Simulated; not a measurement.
**TlBr (Pm-3m): G0W0 under other settings**

Aim: change settings of a G0W0 run on TlBr (Pm-3m) and see what moves.

Calculated with an electronic-structure code; G0W0 on PBE, plane waves, PAW; PAW set soft_1.

## (1) The structure

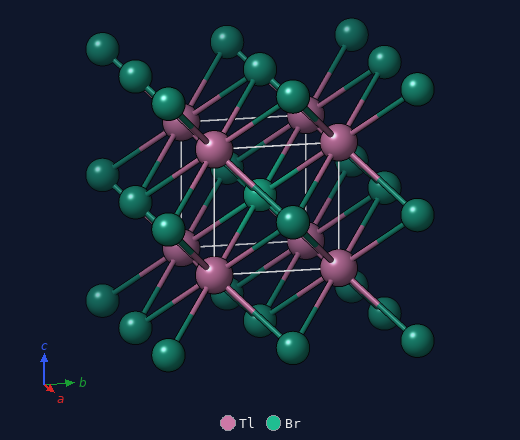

The cell as given, slightly off an axis (thallium pink, bromine teal). Some periodic images of atoms are drawn too.

The cell and positions come from the Crystallography Open Database and are kept as given unless a step says otherwise. Spin-orbit coupling is left out unless a step names it.

## (2) The base run: 4×4×4 mesh, 188 empty bands, screening to 120 eV, PAW set soft_1 files

Now the one-shot GW correction: screening in the RPA, then the self-energy of the levels asked for. This step takes PAW set soft_1 files.

Input file input.yaml:

```yaml
crystal:
  lattice:
    - [3.98, 0.0, 0.0]
    - [0.0, 3.98, 0.0]
    - [0.0, 0.0, 3.98]
  atoms:
    - { symbol: Tl, position: [0.0, 0.0, 0.0] }
    - { symbol: Br, position: [0.5, 0.5, 0.5] }
kpoints:
  mp_grid: { grid: [4, 4, 4] }
hamiltonian:
  xc: pbe
  pseudopotentials: { kind: paw, paw: { folder: soft_1 } }
scf:
  occupations: { method: fixed }
gw:
  n_empty_bands: 188
  ecut_chi: 120
  qp_bands: [v2, c2]
  qp_kpoints: band_edges
  screening: { model: contour_deformation }
```

Run with:

```console
dft run input.yaml --threads 24 --pin off --max-ram 82944MiB --backend cuda --events-out ev --progress --plain --runs-dir out --devices 1 --max-vram 78GiB
```

Numbers of over 12 decimals in the logs are rounded to 6 here.

The log of the run:

```text
GPUs: using 1 of 1 available (devices: 1).
Engine: dft, aarch64-unknown-linux-gnu
Pseudopotentials: kind: paw
Pseudopotential: Tl, paw, valence charge 13, recommended cutoff 420 eV (normal), soft_1/Tl.paw
Pseudopotential: Br, paw, valence charge 7, recommended cutoff 420 eV (normal), soft_1/Br.paw
Functional definition: PBE
  parameter kappa = 0.804
  parameter beta = 0.066725
  exchange = pbe_x(kappa = kappa, mu = beta*pi^2/3)
  correlation = pbe_c(beta = beta)
device memory: the entry about to start is reckoned to put 0.5 GiB on a device that reports 175.4 GiB free (of which the cap on the GPU budget leaves the run 78.0 GiB)
GPU FFT provider: cuFFT
GPU libraries: cuBLAS 13.8.1, cuFFT 12.4.0, cuSOLVER 12.3.2
GPU matrix products: emulated (plane waves: as basis.precision tells), large ones in fixed point in workspaces of 1.00 GiB
Crystal: 2 atoms, lattice volume = 63.045 Å³
Basis set: ecut = 420 eV, 1237 PW (Γ)
Bands: 14, of which v1, the nominal top of the filled ones, is band 10 counted from 1 (9 counted from 0)
Symmetry: 48 space group operations
Space group: Pm-3m (ITA 221), of the structure as read, at distance tolerance 4.0e-5 Å
k-points: 10 of 64
Non-local potential: Tl, projectors of the file, l = 0: 2, l = 1: 2, l = 2: 2, l = 3: 1
Non-local potential: Br, projectors of the file, l = 0: 2, l = 1: 2, l = 2: 2
PAW form: soft (Blöchl's): semilocal exchange-correlation on the pseudo side does not see the compensation charge
PAW one-centre angular grid: Tl, 590 points (default); XC on 64 Gauss nodes
PAW one-centre angular grid: Br, 110 points (default); XC on 64 Gauss nodes
Initial density: superposition of atomic densities (chi_scale 0.1, normalization cell, long waves kept (reshape's long-wave potential 0.00 eV rms))
Initial wavefunctions: pseudopotential atomic-orbital guess
GPU buffer pool allocated for 19683 grid points (all kernels)
GPU transforms: local potential and band sums: pruned to the plane-wave sphere, on 27×27×27
Functional: x = pbe(κ = 0.804, μ = 0.219515), c = pbe(β = 0.066725)
SCF iter   1: F=—  HF=-14231.555894 eV  |F-HF|=—  |Δ(HF+E_count)|=         —  Δρ=2.98e-2  dr2=1.04e0  ethr=3.10e-3  ⟨swp⟩=4.0  Hψ=651  notcnv=0  defer=10
preconditioner: auto → Resta (q_TF=auto, 2.253 Å⁻¹)  ε∞=3.4  [insulator: Δε(μ)=1.374 eV  Ē_g=13.554 eV  n_scr=18 (ndim 8)  ℏωp=20.9 eV  f_vac=0.000  ε∞_Penn≈3.4]
SCF iter   2: F=—  HF=-14231.200720 eV  |F-HF|=—  |Δ(HF+E_count)|=   3.55e-1  Δρ=9.32e-3  dr2=9.52e-2  ethr=3.10e-3  ⟨swp⟩=3.0  Hψ=329  notcnv=0  defer=17
SCF iter   3: F=—  HF=-14231.168763 eV  |F-HF|=—  |Δ(HF+E_count)|=   3.20e-2  Δρ=3.39e-3  dr2=7.16e-3  ethr=4.76e-4  ⟨swp⟩=2.9  Hψ=314  notcnv=0  defer=18
[...]
E_nonlocal   = 367.485200
  E_hartree    = 403.369326
  E_xc         = -383.876266
  E_vxc        = -232.956517  (∫ρ·V_xc dr)
  E_paw        = -12497.018359  (= ΣΔE_a)
  E_vpaw       = -242.623873  (= ΣTr[D̂ρ^β])
  E_aug_tail   = -0.000044  (compensation charges beyond the density's cutoff)
  E_ewald      = -1382.950630
  E_smearing   = -0.000000  (= −TS)
  E_closure    = 0.000000  (closes the sum)
  Σ components = -14231.168012   (vs F -14231.168012, Δ=0.00e0)
--- Band table (eV; the first three rows and the last of 10) ---
  k-point 0: bands = [... 6 lower, 0.5985, 3.9569, 3.9569, 3.9569, 12.2652, 12.2652, 12.4815, 12.4815]
  k-point 1: bands = [... 6 lower, 0.1454, 4.1931, 4.1931, 4.3374, 9.3343, 11.7400, 11.7400, 12.6412]
  k-point 2: bands = [... 6 lower, -0.2869, 4.4580, 4.4580, 5.2568, 7.1120, 11.0190, 11.0190, 13.2640]
  k-point 9: bands = [... 6 lower, 2.4911, 3.3394, 3.3394, 3.3394, 7.3945, 7.3945, 7.3945, 18.0671]
--- G₀W₀: contour deformation, 6 samples at zero and on the imaginary axis and 1 off it, 64 q-points, 188 empty bands' worth ---
  eigenvalues of the whole cell's RPA ε∞ on this k-mesh (on a slab, of 1 + 4πα/V) = 6.5804, 6.5804, 6.5804; static W/v taken at q = 0 is 0.151967
  bands read: the sum over 198 bands ends inside a degenerate multiplet in 2 slots, whose members it reads at an even weight; the widest, k=1: bands 198 to 199 (counted from 1) at 1/2 each
  gw.qp_kpoints: band_edges: 4 of 10 stored k-points solved, in 1 pass; an edge of the gap read off the rows below is read off those points alone
    valence top: of the k-points left out ik 6 came nearest to being solved in a further pass, in band 10 (counted from 1, as in the quasiparticle table): it holds the edge there only if its correction is more favourable than any solved in that band by at least 0.575 eV; those differ by 0.113 eV
    conduction bottom: of the k-points left out ik 8 came nearest to being solved in a further pass, in band 12 (counted from 1, as in the quasiparticle table): it holds the edge there only if its correction is more favourable than any solved in that band by at least 1.547 eV; those differ by 0.251 eV
    ik  band        ε_KS         Σx   Σc(E_QP)       V_xc       Z   E_QP_lin       E_QP  E_QP is
     2     9      4.4580   -19.7109     2.7400   -16.1094  0.7332     3.5743     3.5964  root
     2    10      5.2568   -18.9958     1.5173   -16.6677  0.7608     4.4307     4.4460  root
     2    11      7.1120    -6.8242    -3.2608   -10.2417  0.8021     7.2691     7.2687  root
     2    12     11.0190    -6.5955    -4.0628   -11.0529  0.7737    11.4174    11.4135  root
     3     9      4.3413   -19.3973     2.7642   -15.7702  0.7314     3.4556     3.4784  root
     3    10      4.8888   -19.1583     1.9709   -16.3492  0.7508     4.0325     4.0506  root
     3    11      8.8762    -6.9018    -3.6445   -10.7996  0.7934     9.1307     9.1296  root
     3    12     10.6990    -8.4421    -4.0436   -12.8337  0.7608    11.0510    11.0470  root
[...]
9     9      3.3394   -19.0122     3.0674   -15.0207  0.7163     2.3833     2.4153  root
     9    10      3.3394   -19.0122     3.0674   -15.0207  0.7163     2.3833     2.4153  root
     9    11      7.3945    -6.0888    -3.3143    -9.5470  0.8012     7.5389     7.5385  root
     9    12      7.3945    -6.0888    -3.3143    -9.5470  0.8012     7.5389     7.5385  root
[key lines of the parts left out:]
SCF converged after 7 iterations
Free energy (F): -14231.168012 eV
Fermi energy:    5.256802 eV
```

It took 3.7 s on 1 × NVIDIA GB200 (shared by 2 runs) with 24 threads of Arm Neoverse V2, shared host; peak memory 1.2 GiB; 6.3 s of CPU time.

This step gave:

* bands summed: 198
* RPA ε∞ on this mesh (eigenvalues): 6.580, 6.580, 6.580
* plane waves in the screening matrix: 179
* q-points in the mesh: 64
* G0W0 gap on the mesh: 2.823 eV
* k of the valence top: 0, 0, -0.5
* k of the conduction bottom: 0, 0, -0.5
* starting gap on the mesh: 1.855 eV
* Z at the valence top: 0.7608
* Z at the conduction bottom: 0.8021
* least direct G0W0 gap on the computed points: 2.823 eV

The gap on the mesh goes from 1.86 eV to 2.82 eV, a correction of +0.97 eV. Between the two edge states, bare exchange in place of the xc potential would open the gap by 5.75 eV, and correlation takes back 4.78 eV.

## (3) Variant: wavefunction cutoff

input.yaml: that of step 2 with these lines changed.

```diff
@@ -16,4 +16,4 @@
 gw:
-  n_empty_bands: 188
-  ecut_chi: 120
+  n_empty_bands: 143
+  ecut_chi: 100
   qp_bands: [v2, c2]
@@ -21 +21,3 @@
   screening: { model: contour_deformation }
+basis:
+  ecutwfc: 700
```

The log of the run:

```text
GPUs: using 1 of 1 available (devices: 1).
[...]
GPU FFT provider: cuFFT
GPU libraries: cuBLAS 13.8.1, cuFFT 12.4.0, cuSOLVER 12.3.2
[...]
Crystal: 2 atoms, lattice volume = 63.045 Å³
Basis set: ecut = 700 eV, 2601 PW (Γ)
Bands: 14, of which v1, the nominal top of the filled ones, is band 10 counted from 1 (9 counted from 0)
[... 1 set-up line as in the run before ...]
[...]
k-points: 10 of 64
[...]
GPU buffer pool allocated for 46656 grid points (all kernels)
[...]
SCF iter   1: F=—  HF=-14231.554560 eV  |F-HF|=—  |Δ(HF+E_count)|=         —  Δρ=2.97e-2  dr2=1.03e0  ethr=3.10e-3  ⟨swp⟩=4.4  Hψ=691  notcnv=0  defer=12
[...]
SCF iter   7: F=-14231.168779 eV  HF=-14231.168779 eV  |F-HF|=8.12e-9  |Δ(HF+E_count)|=   4.77e-7  Δρ=3.73e-6  dr2=6.77e-9  ethr=5.00e-10  ⟨swp⟩=6.0  Hψ=651  notcnv=0
SCF 1 converged in 7 iterations: F = -14231.168779 eV  dr2 = 6.77e-9
[...]
NSCF: frozen V_eff on 10 k-points, pencils in batches of 32, up to order 56
[...]
NSCF: frozen V_eff on 10 k-points
G₀W₀ screening: q 1/10
[... further progress lines ...]
SCF converged after 7 iterations
Free energy (F): -14231.168779 eV
[...]
Internal energy: -14231.168779 eV  (E = F + TS)
E sigma→0 (E₀):  -14231.168779 eV
Fermi energy:    5.256752 eV
[...]
--- Band table (eV; the first three rows and the last of 10) ---
  k-point 0: bands = [... 6 lower, 0.5985, 3.9569, 3.9569, 3.9569, 12.2650, 12.2650, 12.4812, 12.4812]
  k-point 1: bands = [... 6 lower, 0.1454, 4.1930, 4.1930, 4.3373, 9.3341, 11.7398, 11.7398, 12.6410]
  k-point 2: bands = [... 6 lower, -0.2869, 4.4579, 4.4579, 5.2568, 7.1119, 11.0188, 11.0188, 13.2638]
  k-point 9: bands = [... 6 lower, 2.4911, 3.3393, 3.3393, 3.3393, 7.3944, 7.3944, 7.3944, 18.0666]
[...]
2     9      4.4579   -19.7110     2.8195   -16.1094  0.7340     3.6580     3.6757  root
     2    10      5.2568   -18.9959     1.6099   -16.6678  0.7616     4.5269     4.5386  root
     2    11      7.1119    -6.8258    -3.2232   -10.2434  0.8023     7.3069     7.3063  root
     2    12     11.0188    -6.5988    -4.0170   -11.0563  0.7739    11.4644    11.4593  root
     3     9      4.3413   -19.3974     2.8413   -15.7702  0.7322     3.5370     3.5554  root
     3    10      4.8887   -19.1584     2.0574   -16.3492  0.7516     4.1229     4.1370  root
     3    11      8.8761    -6.9039    -3.6022   -10.8018  0.7936     9.1734     9.1718  root
     3    12     10.6988    -8.4444    -3.9832   -12.8361  0.7610    11.1129    11.1073  root
[...]
9     9      3.3393   -19.0123     3.1325   -15.0207  0.7170     2.4530     2.4802  root
     9    10      3.3393   -19.0123     3.1325   -15.0207  0.7170     2.4530     2.4802  root
     9    11      7.3944    -6.0904    -3.2804    -9.5489  0.8013     7.5730     7.5724  root
     9    12      7.3944    -6.0904    -3.2804    -9.5489  0.8013     7.5730     7.5724  root
```

Elapsed: 2.9 s, on 1 × NVIDIA GB200 (shared by 2 runs) with 24 threads; peak memory 1.2 GiB; 5.8 s of CPU time.

The G0W0 gap on the mesh is 2.768 eV.

Against the base:

```
              setting  base  variant
          empty bands   188      143
screening cutoff (eV)   120      100
         typed cutoff     -      700
```

```
                                    quantity  variant   base
                    starting gap on the mesh    1.855  1.855
                        G0W0 gap on the mesh    2.768  2.823
least direct G0W0 gap on the computed points    2.768  2.823
                        Z at the valence top    0.762  0.761
                  Z at the conduction bottom    0.802  0.802
```

## (4) What came out

```yaml
base: 2.82 eV, 3.7 s
wavefunction_cutoff: 2.77 eV, 2.9 s
```

In words: Wavefunction cutoff: the gap moves by −0.06 eV (the plane-wave cutoff goes from 420 to 700 eV). The variant differs from the base in empty bands, screening cutoff and typed cutoff together, so the change can't be laid to one of them. All runs here use a coarse mesh and modest cutoffs; they test settings and are not final values. The 4×4×4 mesh is coarse for this cell (its supercell is 16 Å along the shortest edge). The RPA ε∞ on it, from the PBE start, is 6.58; such meshes misread the long-range screening, most where the gap is narrow. Where an edge is built on 6p states of lead, bismuth or thallium, scalar-relativistic gaps usually stand too wide, by a few tenths to over one eV. The many-body steps are scalar-relativistic: spin-orbit coupling is not in them.

[Paths, hosts, dates, memory and timing lines, banners, echoed tables and standing remarks are left out of the program output.]

[Logs are printed without paths, hosts, clocks, repeated set-up lines and the standing remarks that a program may print on its own settings, such as how far it seeks lower states.]

[Runs of the session that timed out or met a known fault of the program may be left out.]

[Cells called generated may have been cut or substituted from an entry of the Crystallography Open Database or the Materials Project.]

[Hosts, paths, dates, database ids (printed as entryN), source tags and the programs' standing remarks are cut or masked in the printed files.]
